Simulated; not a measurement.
# The substitutional impurity N_O in ZnO (P6_3mc) at charge −1, part 2 of 2

Aim: the structure, spin and electronic states of N_O in ZnO (P6_3mc) with charge −1. The model is a cell of 72 host atoms with 1 O taken out and 1 N put in.

Plane-wave PAW DFT, PBE; relaxation and single points of a defect supercell at fixed charge in a uniform background.

So far: The structure; Relaxation, PBE.

## Step 3: Single point

Level of this step: plane-wave PAW DFT, PBE; single point of a charged defect supercell on the structure relaxed with PBE; PAW set soft_1.

Defect states can disperse in a cell of this size, so the energy is taken again at a 2×2×2 shifted mesh, on the relaxed structure. This run also reports how far each state near the gap is spread.

The sampling is now a 2×2×2 shifted mesh.

File qm1.point/input.yaml:

```yaml
crystal:
  checkpoint: "../qm1.relax_smeared.run"
  host: checkpoint
total_charge: -1
basis:
  ecutwfc: 420
  xc_grid: 2
hamiltonian:
  xc: pbe
  pseudopotentials: { kind: paw, paw: { folder: soft_1 } }
kpoints:
  mp_grid: { grid: [2, 2, 2], shift: [0.5, 0.5, 0.5] }
scf:
  occupations: { method: fermi_dirac, width: 0.01 }
  max_iter: 60
output:
  forces: true
  eigenvalues: true
  charged_corrections:
    epsilon: [5.21, 5.21, 5.27]
    static_epsilon: [10.46, 10.46, 11.47]
    defect_position: [0.555556, 0.444444, 0.440271]
  eigenstates: { localisation: true }
  populations: true
  band_densities: [{ bands: [v1, v1] }, { bands: [c1, c1] }]
  write_density: true
  write_potential: true
  volumetric_format: npy
checkpoint:
  read: "../qm1.relax_smeared.run"
  write: "../qm1.point.run"
  compress: false
  write_wavefunctions: false
  write_every: 100000
```

Started as:

```sh
> dft run input.yaml --threads 4 --pin off --max-ram 7536MiB --backend cpu --events-out ev --progress --plain --runs-dir out
```

Numbers of over 12 decimals in the logs are rounded to 6 here.

What it wrote:

```text
[...]
Warning: the atoms were moved onto the symmetric positions of the space group found under crystal.symmetry.tolerance 1.0e-5 (fractional; [...]
Warning: crystal.symmetry: narrowed to the stabiliser of the k-point mesh — unitary ops 6 → 2; [...]
Warning: checkpoint.read: the run can stay near the saved state's solution: 62 site(s) moved relative to the saved geometry (max |Δs| = 4.886e-6 fractional); [...]
crystal.checkpoint: the structure is that of <dir>, a `relax` run, at its step 6: its result, under pbe at a charge of -1 e; 72 atoms read, 0 with a starting moment; crystal.structure_sha256 for this input is
[...]
Crystal: 72 atoms, lattice volume = 887.815 Å³
Basis set: ecut = 420 eV, 17399 PW (Γ), exchange–correlation on 144×144×144 points (8 copies of the dense FFT grid, shifted against one another)
Bands: 396, of which v1, the nominal top of the filled ones, is band 324 counted from 1 (323 counted from 0)
Symmetry: 2 space group operations
k-points: 3 of 8 (time reversal used)
[...]
iter 1 solved again at ethr=2.08e-5 eV; its pass at ethr=3.10e-3 eV (dr2=1.35e-1 eV) is discarded
[...]
SCF iter   9: F=-139734.185393 eV  HF=-139734.185393 eV  |F-HF|=6.57e-8  |Δ(HF+E_count)|=   2.38e-7  Δρ=3.45e-6  dr2=7.44e-8  ethr=1.54e-11  ⟨swp⟩=9.7  Hψ=7443  notcnv=0
SCF 1 converged in 9 iterations: F = -139734.185393 eV  dr2 = 7.44e-8
[...]
SCF converged after 9 iterations
Free energy (F): -139734.185393 eV
[...]
Internal energy: -139734.185393 eV  (E = F + TS)
E sigma→0 (E₀):  -139734.185393 eV
Fermi energy:    7.701442 eV
[...]
--- Forces (eV/Å), atoms counted from 1 ---
  atom   1  Zn    -0.01607663    -0.01165235    -0.02611206
  atom   2  Zn    -0.00411665    -0.00276009    -0.01746628
  [... 27 atoms left out ...]
  atom  30  Zn    -0.00202558    -0.08489373     0.00645763
  atom  31  O     -0.00050184     0.02444185    -0.01919356
  [... 1 atom left out ...]
  atom  33  Zn    -0.00194507     0.00112299    -0.10933134
  [... 1 atom left out ...]
  atom  35  O      0.04041386    -0.02333295     0.04602318
  atom  36  N      0.00377202    -0.00217777    -0.01333504
  atom  37  Zn     0.00073001    -0.00042147     0.01914064
  atom  38  Zn    -0.07469956     0.04312781     0.01060711
  atom  39  O      0.02074828    -0.01197903    -0.02218396
  [... 22 atoms left out ...]
  atom  62  Zn     0.07250734     0.04420107     0.00645763
  atom  63  O     -0.02141818    -0.01178632    -0.01919356
  [... 9 atoms left out ...]
  max |Σ_I F_I| component: 1.87e-4 eV/Å
[...]
F Makov-Payne    = n/a  (the rows are of the electrons' constant alone; dft place-levels tells what screens the charge)
[...]
--- Band table (eV) ---
[...]
[... further k-points left out ...]
--- Löwdin populations: 72 sites ---
  site symbol       q [e]
     0     Zn     10.5684
     1     Zn     10.5658
  [... 27 atoms left out ...]
    29     Zn     10.5999
    30      O      7.2766
  [... 1 atom left out ...]
    32     Zn     10.6045
  [... 1 atom left out ...]
    34      O      7.2744
    35      N      6.6656
    36     Zn     10.5703
    37     Zn     10.5999
    38      O      7.2766
  [... 22 atoms left out ...]
    61     Zn     10.5999
    62      O      7.2766
  [... 9 atoms left out ...]
  spilling = 0.009501 (of n_electrons = 648.000000)
--- Band densities, each state counted as filled ---
  window                                       electrons  max residual (eV)  cut levels
  bands: [v1, v1]                               2.000000             1.6e-9           0
  bands: [c1, c1]                               2.000000             1.8e-4           0
```

The job ended after 98 s (4 threads of Arm Neoverse V2, shared host; peak memory 4.7 GiB).

Under PBE at a 2×2×2 shifted mesh the largest force component on this structure is 0.11 eV/Å, so it isn't at rest in these settings.

From eigenstates.tsv, first k-point; energies on the run's zero. The participation number counts the atoms that a state is spread over, of 72; bands count from 0.

| spin | band | energy (eV) | occupation | participation | largest share on | share |
| --- | --- | --- | --- | --- | --- | --- |
| both | 318 | 6.247 | 2.00 | 49.6 | O40 | 0.04 |
| both | 319 | 6.338 | 2.00 | 53.4 | O23 | 0.03 |
| both | 320 | 6.385 | 2.00 | 56.3 | O51 | 0.03 |
| both | 321 | 6.843 | 2.00 | 6.7 | N36 | 0.35 |
| both | 322 | 6.937 | 2.00 | 6.5 | N36 | 0.35 |
| both | 323 | 7.005 | 2.00 | 7.1 | N36 | 0.33 |
| both | 324 | 8.867 | 0.00 | 70.0 | N36 | 0.02 |
| both | 325 | 9.656 | 0.00 | 59.7 | Zn10 | 0.02 |
| both | 326 | 9.722 | 0.00 | 59.5 | O40 | 0.03 |
| both | 327 | 9.960 | 0.00 | 69.2 | O52 | 0.02 |
| both | 328 | 10.517 | 0.00 | 56.9 | O47 | 0.03 |

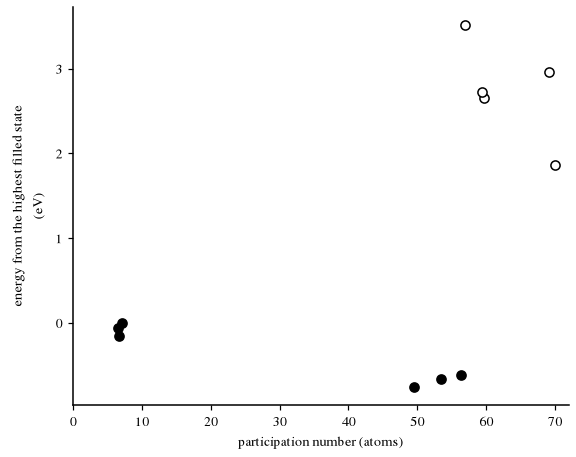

States next to the filling edge at the first k-point: energy against spread. Filled marks are occupied, open marks empty.

Under PBE at the first k-point of a 2×2×2 shifted mesh, the highest filled state is spread over 7 of 72 atoms, and the lowest empty one, 1.86 eV above it, is spread over 70 of 72 atoms.

Valence electrons by atom (Löwdin), nearest atoms first, with the excess over far atoms of the same element, which can also hold differences between inequivalent host sites (the log counts sites from 0):

| atom | distance from the centre (Å) | electrons | excess |
| --- | --- | --- | --- |
| N36 | 0.00 | 6.666 | - |
| Zn38 | 1.92 | 10.600 | 0.036 |
| Zn62 | 1.92 | 10.600 | 0.035 |
| Zn30 | 1.92 | 10.600 | 0.035 |
| Zn33 | 1.93 | 10.604 | 0.040 |
| Zn37 | 3.22 | 10.570 | 0.006 |
| O39 | 3.28 | 7.277 | 0.000 |
| O63 | 3.28 | 7.277 | 0.000 |

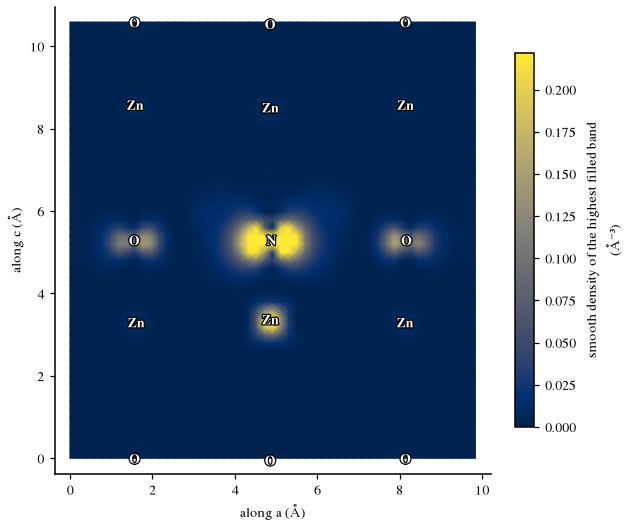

Smooth density of the highest filled band in the ac plane at fractional y = 0.444, through the centre, with atoms of Zn and O and N within 0.45 Å of it.

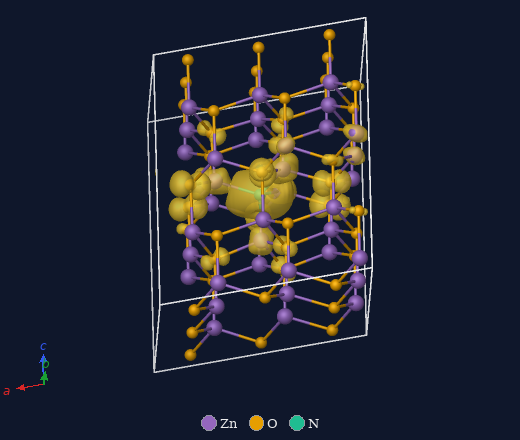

Surface of smooth density of the highest filled band = 0.016 Å⁻³, which holds about 70 % of the integral of its size.

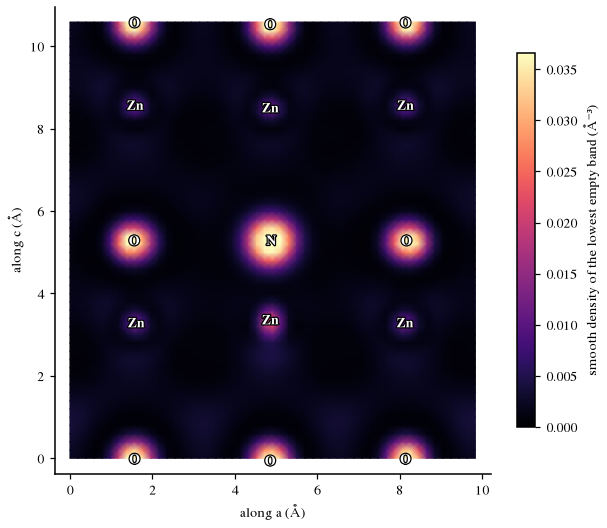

Smooth density of the lowest empty band in the ac plane at fractional y = 0.444, through the centre, with atoms of Zn and O and N within 0.45 Å of it.

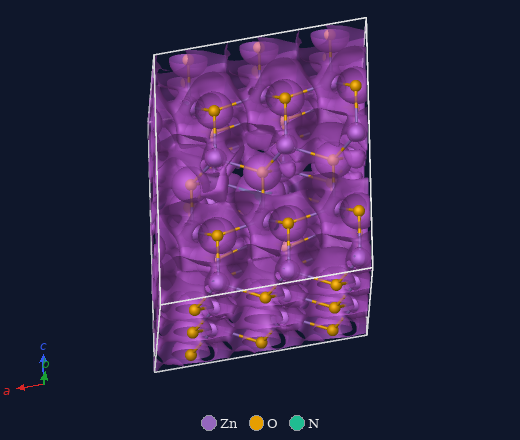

Surface of smooth density of the lowest empty band = 0.0018 Å⁻³, which holds about 70 % of the integral of its size.

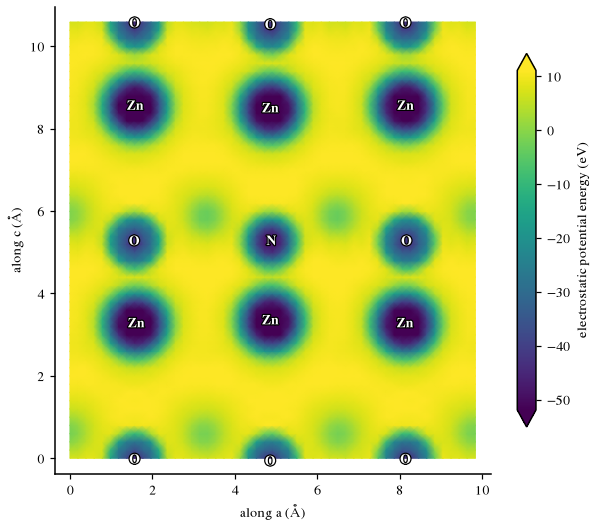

Electrostatic potential energy in the ac plane at fractional y = 0.444, through the centre, with atoms of Zn and O and N within 0.45 Å of it. With pseudopotentials it is smooth inside the atoms' cores, unlike the true potential.

From the caveats of place-levels on the PBE run of this state at a 2×2×2 shifted mesh, each cut to its opening words:

- charge −1: it parts from the run at its places by a charge that spreads by about 1.9 Å along one vector (1.5 Å or more is wide), by its potential at epsilon [5.21, 5.21, [...]

## Step 4: What came out

| Item | Value |
| --- | --- |
| charge | −1 |
| total moment | none, the run has no spin polarisation |
| energy gained in the first finished relaxation of this state as set up | 0.59 eV, from the randomly displaced start |
| largest displacement from the ideal sites | 0.09 Å |
| neighbours of N36 | Zn 1.92, Zn 1.92, Zn 1.92, Zn 1.93, Zn 3.22, O 3.28, O 3.28, O 3.28, O 3.30, O 3.30, O 3.30, O 3.30, O 3.30, O 3.30 Å |
| move of N36 off its site | 0.01 Å |
| highest filled state at the first k-point | spread over 7 of 72 atoms |
| lowest empty state at the first k-point | 1.86 eV above it, spread over 70 of 72 atoms |

In words: At charge −1 the cell relaxes by 0.59 eV from its start (a figure that depends in part on that start) in its first finished relaxation; after the last one (PBE) atoms stand up to 0.09 Å from the ideal sites; at the first k-point the highest filled state is spread over 7 of 72 atoms and the lowest empty one lies 1.86 eV above it. place-levels (PBE) holds charge −1 at 0 μB (lowest) and 2 μB (1.57 eV over the lowest). The energy fell by 0.595 eV from the randomly displaced start; against the sites as typed, Zn33 ends farthest off, by 0.09 Å, once the mean shift is taken out. Against a neutral run at the same places, place-levels reads the difference in charge as wide (1.90 Å where it is widest against the cell, wide from 1.48 Å); the carrier so read can be that of either run. Limits: PBE makes the gap too small and tends to spread out bound carriers; force components of up to 0.11 eV/Å remain in a run at the final settings.

[Logs are printed without paths, hosts, clocks, repeated set-up lines and the standing remarks that a program may print on its own settings, such as how far it seeks lower states.]

[Hosts, paths, dates, database ids (printed as entryN), source tags and the programs' standing remarks are cut or masked in the printed files.]

[A defect's name tells the site on which it was built; relaxed atoms can leave that site.]

[For some hosts the program warned that the k-mesh of the response run may be too coarse for force constants and the static dielectric constant; such warnings are not shown here.]
